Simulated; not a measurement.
**ScHCl2 (triplet): from a generated start to a stationary point**

Where does this start of ScHCl2 (triplet) end when it is relaxed?

The runs use an electronic-structure code, Gaussian basis; UKS PBE0/def2-TZVP.

## Step 1: The starting structure

4 atoms, charge 0, spin multiplicity 3.

Atoms are counted from 1 here; the program's logs count them from 0.

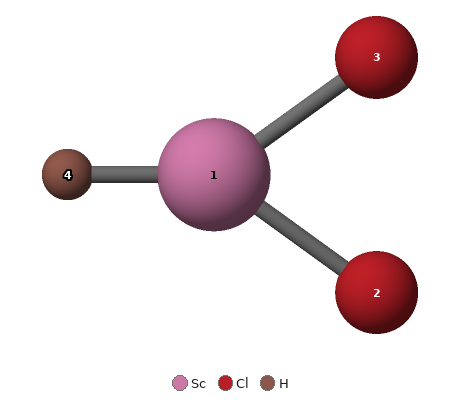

As it starts; scandium pink, chlorine red, hydrogen brown; atoms are numbered from 1 in the order of the file.

The start was built by rule and, where that kept it together, relaxed with GFN2-xTB. Sticks and bond lists go by distance. 

## Step 2: The run

File in.yaml:

```yaml
crystal:
  periodic: [false, false, false]
  atoms:
    - {symbol: Sc, position_ang: [-0.572424, -0.985455, -0.040061]}
    - {symbol: Cl, position_ang: [1.576848, -0.033866, 0.037448]}
    - {symbol: Cl, position_ang: [-0.810251, 1.353598, 0.016202]}
    - {symbol: H, position_ang: [-1.432931, -2.466859, -0.100283]}
basis:
  gaussian: {orbitals: def2-TZVP}
magnetization: {spin_polarized: true, initial_magnetization: 2}
hamiltonian: {xc: pbe0}
relax: {f_tol: 0.004, max_steps: 80}
```

Launch:

```bash
> dft run in.yaml --threads 1 --pin off --events-out ev --progress --plain --max-ram 2176MiB
```

Log:

```text
Functional definition: PBE0
  name "PBE0"
  cite "Adamo & Barone, J. Chem. Phys. 110, 6158 (1999) doi:10.1063/1.478522"
  cite "Perdew, Burke & Ernzerhof, Phys. Rev. Lett. 77, 3865 (1996) doi:10.1103/PhysRevLett.77.3865"
  parent pbe
  parameter a = 0.25
  parameter kappa = 0.804
  parameter beta = 0.06672455060314922
  exchange = (1 - a)*pbe_x(kappa = kappa, mu = beta*pi^2/3) + a*exact_x
  correlation = pbe_c(beta = beta)
1017 factors; integrals over basis functions are off by at most 5.7e-4 eV
mean field evaluation 1: about -45747.1238 eV, gradient 1.4e1 eV
mean field evaluation 2: about -45741.9908 eV, gradient 2.6e1 eV
mean field evaluation 4: about -45748.1774 eV, gradient 5.5e0 eV
mean field evaluation 8: about -45748.4773 eV, gradient 2.4e-1 eV
mean field evaluation 16: about -45748.5117 eV, gradient 5.2e-3 eV
mean field evaluation 32: about -45748.5132 eV, gradient 3.7e-1 eV
mean field evaluation 64: about -45747.7066 eV, gradient 5.3e-5 eV
mean field -45748.51679445 eV, -1681.2269827377 hartree, gradient 6.8e-6 eV, S^2 2.006589; 10 other end points of the search recorded, 0 dependent functions left out
the calculation of the forces begins
reference -45748.51683678 eV, -1681.2269842930 hartree; 29, 27 occupied and 96, 98 virtual orbitals, 1017 factors
WARN: the results are in doubt because the forces break the atoms' symmetry
relax step   1: F+E_penalty+E_count = -45748.51679445 eV  Δ(F+E_penalty+E_count) = +0.000e0 eV  max|allowed force component| = 1.478e0 eV/Å  Δτ_max = 0.0000 Å  (359 SCF iters, accepted)
these checks for a lower state are left out or cut short: starts, cluster_reference, orbital_swaps, neighbouring_geometries, increment
1017 factors; integrals over basis functions are off by at most 9.7e-4 eV
mean field evaluation 96: about -45748.7124 eV, gradient 1.6e-1 eV
mean field -45748.74219537 eV, -1681.2352660686 hartree, gradient 7.2e-6 eV, S^2 2.006342; 0 other end points of the search recorded, 0 dependent functions left out
the calculation of the forces begins
reference -45748.74223635 eV, -1681.2352675745 hartree; 29, 27 occupied and 96, 98 virtual orbitals, 1017 factors
relax step   2: F+E_penalty+E_count = -45748.74219537 eV  Δ(F+E_penalty+E_count) = -2.254e-1 eV  max|allowed force component| = 3.507e-1 eV/Å  Δτ_max = 0.1949 Å  (81 SCF iters, accepted)
these checks for a lower state are left out or cut short: starts, cluster_reference, orbital_swaps, neighbouring_geometries, increment
1017 factors; integrals over basis functions are off by at most 9.0e-4 eV
mean field -45748.75435019 eV, -1681.2357127499 hartree, gradient 6.9e-6 eV, S^2 2.006590; 0 other end points of the search recorded, 0 dependent functions left out
the calculation of the forces begins
reference -45748.75439121 eV, -1681.2357142577 hartree; 29, 27 occupied and 96, 98 virtual orbitals, 1017 factors
relax step   3: F+E_penalty+E_count = -45748.75435019 eV  Δ(F+E_penalty+E_count) = -1.215e-2 eV  max|allowed force component| = 2.042e-1 eV/Å  Δτ_max = 0.0440 Å  (78 SCF iters, accepted)
these checks for a lower state are left out or cut short: starts, cluster_reference, orbital_swaps, neighbouring_geometries, increment
1017 factors; integrals over basis functions are off by at most 7.8e-4 eV
mean field evaluation 128: about -45748.7189 eV, gradient 2.5e-4 eV
mean field -45748.71887119 eV, -1681.2344089207 hartree, gradient 7.2e-6 eV, S^2 2.006536; 0 other end points of the search recorded, 0 dependent functions left out
the calculation of the forces begins
reference -45748.71891200 eV, -1681.2344104205 hartree; 29, 27 occupied and 96, 98 virtual orbitals, 1017 factors
relax step   4: F+E_penalty+E_count = -45748.71887119 eV  Δ(F+E_penalty+E_count) = +3.548e-2 eV  max|allowed force component| = 4.841e-1 eV/Å  Δτ_max = 0.1296 Å  (74 SCF iters, rejected (line search))
these checks for a lower state are left out or cut short: starts, cluster_reference, orbital_swaps, neighbouring_geometries, increment
1017 factors; integrals over basis functions are off by at most 8.7e-4 eV
mean field -45748.76183795 eV, -1681.2359879203 hartree, gradient 8.0e-6 eV, S^2 2.006854; 0 other end points of the search recorded, 0 dependent functions left out
the calculation of the forces begins
reference -45748.76187900 eV, -1681.2359894285 hartree; 29, 27 occupied and 96, 98 virtual orbitals, 1017 factors
relax step   5: F+E_penalty+E_count = -45748.76183795 eV  Δ(F+E_penalty+E_count) = -7.488e-3 eV  max|allowed force component| = 9.838e-2 eV/Å  Δτ_max = 0.0326 Å  (79 SCF iters, accepted)
these checks for a lower state are left out or cut short: starts, cluster_reference, orbital_swaps, neighbouring_geometries, increment
1017 factors; integrals over basis functions are off by at most 8.6e-4 eV
mean field evaluation 160: about -45748.7617 eV, gradient 5.5e-6 eV
mean field -45748.76169847 eV, -1681.2359827943 hartree, gradient 4.3e-6 eV, S^2 2.006835; 0 other end points of the search recorded, 0 dependent functions left out
the calculation of the forces begins
reference -45748.76173944 eV, -1681.2359842999 hartree; 29, 27 occupied and 96, 98 virtual orbitals, 1017 factors
relax step   6: F+E_penalty+E_count = -45748.76169847 eV  Δ(F+E_penalty+E_count) = +1.395e-4 eV  max|allowed force component| = 1.719e-1 eV/Å  Δτ_max = 0.0426 Å  (72 SCF iters, rejected (line search))
these checks for a lower state are left out or cut short: starts, cluster_reference, orbital_swaps, neighbouring_geometries, increment
1017 factors; integrals over basis functions are off by at most 8.8e-4 eV
mean field -45748.76437222 eV, -1681.2360810529 hartree, gradient 9.6e-6 eV, S^2 2.006907; 0 other end points of the search recorded, 0 dependent functions left out
the calculation of the forces begins
reference -45748.76441325 eV, -1681.2360825605 hartree; 29, 27 occupied and 96, 98 virtual orbitals, 1017 factors
relax step   7: F+E_penalty+E_count = -45748.76437222 eV  Δ(F+E_penalty+E_count) = -2.534e-3 eV  max|allowed force component| = 2.582e-2 eV/Å  Δτ_max = 0.0208 Å  (68 SCF iters, accepted)
these checks for a lower state are left out or cut short: starts, cluster_reference, orbital_swaps, neighbouring_geometries, increment
1017 factors; integrals over basis functions are off by at most 9.0e-4 eV
mean field -45748.76700200 eV, -1681.2361776956 hartree, gradient 3.9e-6 eV, S^2 2.006950; 0 other end points of the search recorded, 0 dependent functions left out
the calculation of the forces begins
reference -45748.76704301 eV, -1681.2361792025 hartree; 29, 27 occupied and 96, 98 virtual orbitals, 1017 factors
relax step   8: F+E_penalty+E_count = -45748.76700200 eV  Δ(F+E_penalty+E_count) = -2.630e-3 eV  max|allowed force component| = 1.781e-2 eV/Å  Δτ_max = 0.0500 Å  (74 SCF iters, accepted)
these checks for a lower state are left out or cut short: starts, cluster_reference, orbital_swaps, neighbouring_geometries, increment
1017 factors; integrals over basis functions are off by at most 9.0e-4 eV
mean field evaluation 192: about -45748.7673 eV, gradient 1.3e-5 eV
mean field -45748.76733954 eV, -1681.2361900997 hartree, gradient 4.3e-6 eV, S^2 2.006968; 0 other end points of the search recorded, 0 dependent functions left out
the calculation of the forces begins
reference -45748.76738058 eV, -1681.2361916079 hartree; 29, 27 occupied and 96, 98 virtual orbitals, 1017 factors
relax step   9: F+E_penalty+E_count = -45748.76733954 eV  Δ(F+E_penalty+E_count) = -3.375e-4 eV  max|allowed force component| = 2.674e-2 eV/Å  Δτ_max = 0.0245 Å  (73 SCF iters, accepted)
these checks for a lower state are left out or cut short: starts, cluster_reference, orbital_swaps, neighbouring_geometries, increment
1017 factors; integrals over basis functions are off by at most 9.0e-4 eV
mean field -45748.76740296 eV, -1681.2361924304 hartree, gradient 4.1e-6 eV, S^2 2.006958; 0 other end points of the search recorded, 0 dependent functions left out
the calculation of the forces begins
reference -45748.76744397 eV, -1681.2361939376 hartree; 29, 27 occupied and 96, 98 virtual orbitals, 1017 factors
relax step  10: F+E_penalty+E_count = -45748.76740296 eV  Δ(F+E_penalty+E_count) = -6.342e-5 eV  max|allowed force component| = 6.312e-3 eV/Å  Δτ_max = 0.0056 Å  (75 SCF iters, accepted)
these checks for a lower state are left out or cut short: starts, cluster_reference, orbital_swaps, neighbouring_geometries, increment
1017 factors; integrals over basis functions are off by at most 9.0e-4 eV
mean field -45748.76740697 eV, -1681.2361925777 hartree, gradient 6.3e-6 eV, S^2 2.006961; 0 other end points of the search recorded, 0 dependent functions left out
the calculation of the forces begins
reference -45748.76744798 eV, -1681.2361940851 hartree; 29, 27 occupied and 96, 98 virtual orbitals, 1017 factors
relax step  11: F+E_penalty+E_count = -45748.76740697 eV  Δ(F+E_penalty+E_count) = -4.009e-6 eV  max|allowed force component| = 4.095e-4 eV/Å  Δτ_max = 0.0013 Å  (62 SCF iters, accepted)
1017 factors; integrals over basis functions are off by at most 9.0e-4 eV
mean field evaluation 224: about -45748.6236 eV, gradient 8.3e-1 eV
mean field evaluation 256: about -45748.7669 eV, gradient 1.5e-1 eV
mean field -45748.76740697 eV, -1681.2361925777 hartree, gradient 6.3e-6 eV, S^2 2.006961; 6 other end points of the search recorded, 0 dependent functions left out
the calculation of the forces begins
reference -45748.76744798 eV, -1681.2361940851 hartree; 29, 27 occupied and 96, 98 virtual orbitals, 1017 factors
Total energy: -45748.76744798 eV, -1681.2361940851 hartree
Atom 0 at    -0.602375    -1.039101    -0.042212 Å, force    -0.000376    -0.000410    -0.000020 eV/Å
Atom 1 at     1.594483     0.112229     0.041752 Å, force    -0.000125     0.000098    -0.000000 eV/Å
Atom 2 at    -0.696852     1.439853     0.021248 Å, force     0.000244     0.000146     0.000010 eV/Å
Atom 3 at    -1.534014    -2.645562    -0.107482 Å, force     0.000258     0.000165     0.000011 eV/Å
Dipole moment:     0.054490     0.092836     0.003788 e Å
```

Wall time 4.4 min (1 thread of Arm Neoverse V1, shared host); peak memory 0.4 GiB.

Step by step: (the energy doesn't fall at every step)

| step | energy from step 1 (eV) | largest force component (eV/Å) |
| --- | --- | --- |
| 1 | 0.0000 | 1.4782 |
| 2 | -0.2254 | 0.3507 |
| 3 | -0.2376 | 0.2042 |
| 4 | -0.2021 | 0.4841 |
| 5 | -0.2450 | 0.0984 |
| 6 | -0.2449 | 0.1719 |
| 7 | -0.2476 | 0.0258 |
| 8 | -0.2502 | 0.0178 |
| 9 | -0.2505 | 0.0267 |
| 10 | -0.2506 | 0.0063 |
| 11 | -0.2506 | 0.0004 |

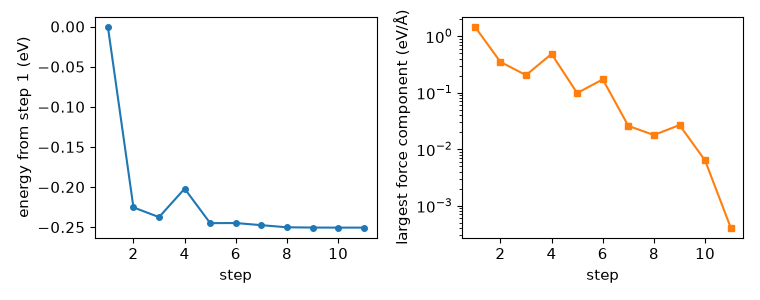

Energy and largest force along the relaxation.

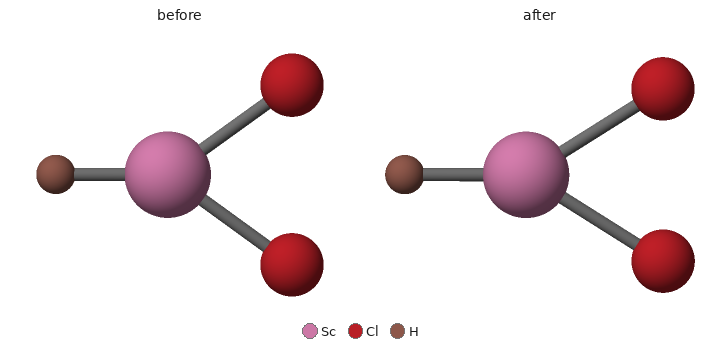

The geometry before (left) and after (right).

Close pairs (by a distance rule), those that changed most:

| bond | before (Å) | after (Å) | change (Å) |
| --- | --- | --- | --- |
| Sc1–H4 | 1.714 | 1.858 | +0.144 |
| Sc1–Cl2 | 2.352 | 2.482 | +0.130 |
| Sc1–Cl3 | 2.352 | 2.482 | +0.130 |

Mulliken charges at the end point, from the report:

| atom | value (e) |
| --- | --- |
| Sc1 | 0.63 |
| Cl2 | -0.22 |
| Cl3 | -0.22 |
| H4 | -0.20 |

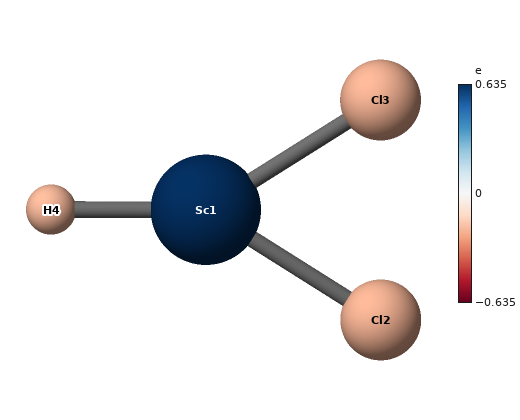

Mulliken charges at the end point, from the report, as colours on the atoms.

At the end: Bond lengths: Sc1–Cl2 2.482 Å, Sc1–Cl3 2.482 Å, Sc1–H4 1.858 Å. Angles: Cl2–Sc1–Cl3 64.5°, Cl2–Sc1–H4 147.8°, Cl3–Sc1–H4 147.7°.

## Step 3: What came out

| quantity | value |
| --- | --- |
| steps | 11 |
| energy gained | 0.251 eV |
| shift from the start (rms) | 0.148 Å |
| total energy | -45748.7674 eV |
| dipole moment | 0.52 D |
| ⟨S²⟩ | 2.007 |

The bonds of the start are those of the end. Sc1–H4 went from 1.714 to 1.858 Å. No vibrations were run, so this is a stationary point, not a proven minimum, and this spin need not be the ground state's.
